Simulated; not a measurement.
# Bands of WTe₂ along high-symmetry lines

A single layer of WTe₂ with an oblique cell, 3.6 Å from its lowest to its highest nuclei, a = 3.558 Å and b = 6.163 Å in the plane at 30.0°. These bands were computed with PBE (a plane-wave cutoff of 420 eV and 15 × 15 × 1 k-points). Zero is the top of the valence band.

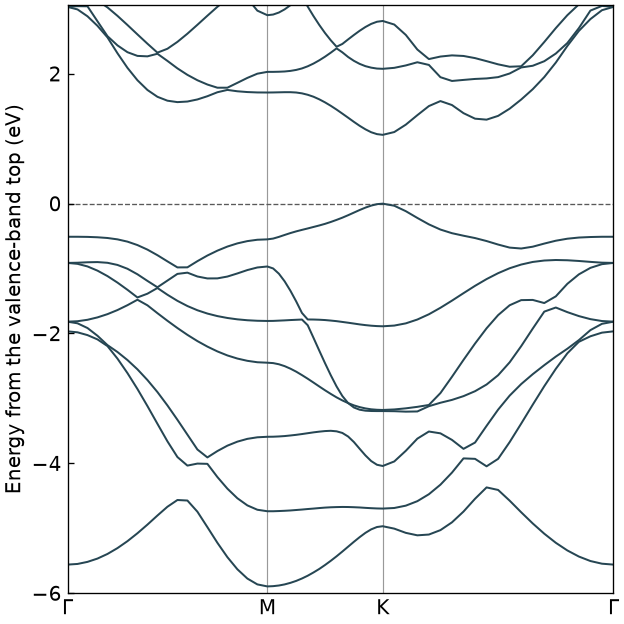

Both band edges lie at K on this path. The gap is 1.06 eV and direct on this path, to within 0.01 eV. The uppermost set of filled bands, seven in number, spans 5.9 eV on these lines. Gaps from PBE tend to fall short of measured ones, often by a third or more. Spin–orbit coupling is left out.

| point | highest filled (eV) | lowest empty (eV) | difference (eV) |
| --- | --- | --- | --- |
| Γ | −0.51 | 3.03 | 3.54 |
| M | −0.55 | 1.71 | 2.26 |
| K | 0.00 | 1.06 | 1.06 |

Measured cost: 5.1 s on 4 threads of Intel Xeon Platinum 8488C (Sapphire Rapids), shared host (SCF and bands, PBE, Te2W, 3 atoms, k-mesh 15×15×1, cutoff 420 eV).
